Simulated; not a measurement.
# AlCu₃: crystal structure

AlCu₃ in the orthorhombic space group Pmmn, a = 4.178 Å, b = 5.128 Å and c = 4.462 Å. Cell and atoms were relaxed with PBEsol.

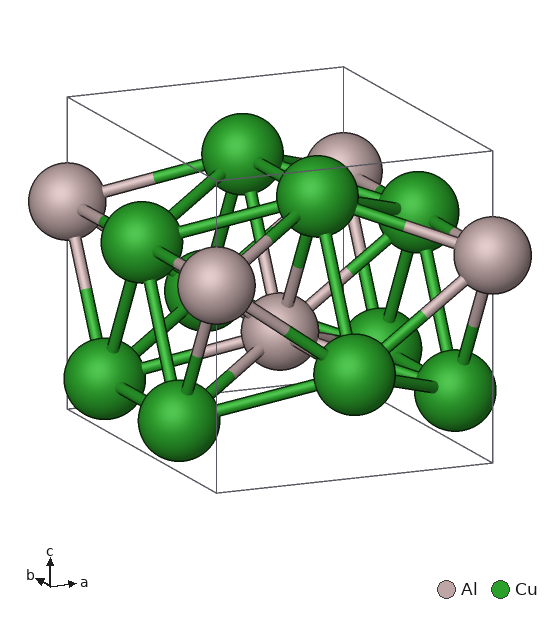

Thin lines mark the conventional cell.

Around each Al lie twelve Cu, at the corners of an anticuboctahedron, 2.56–2.58 Å away. Each Cu has eight Cu and four Al neighbours, 2.55–2.59 Å away, at the corners of an anticuboctahedron.

With 2 formula units in a cell of 95.6 Å³ the density is 7.56 g/cm³. The structure is taken as given: this run doesn't tell whether it is the form that the compound takes at room conditions.

The run (cell relaxation, PBEsol, AlCu3, 8 atoms, k-mesh 9×8×9, cutoff 420 eV) took 92 s on 4 threads of Arm Neoverse V1, shared host.
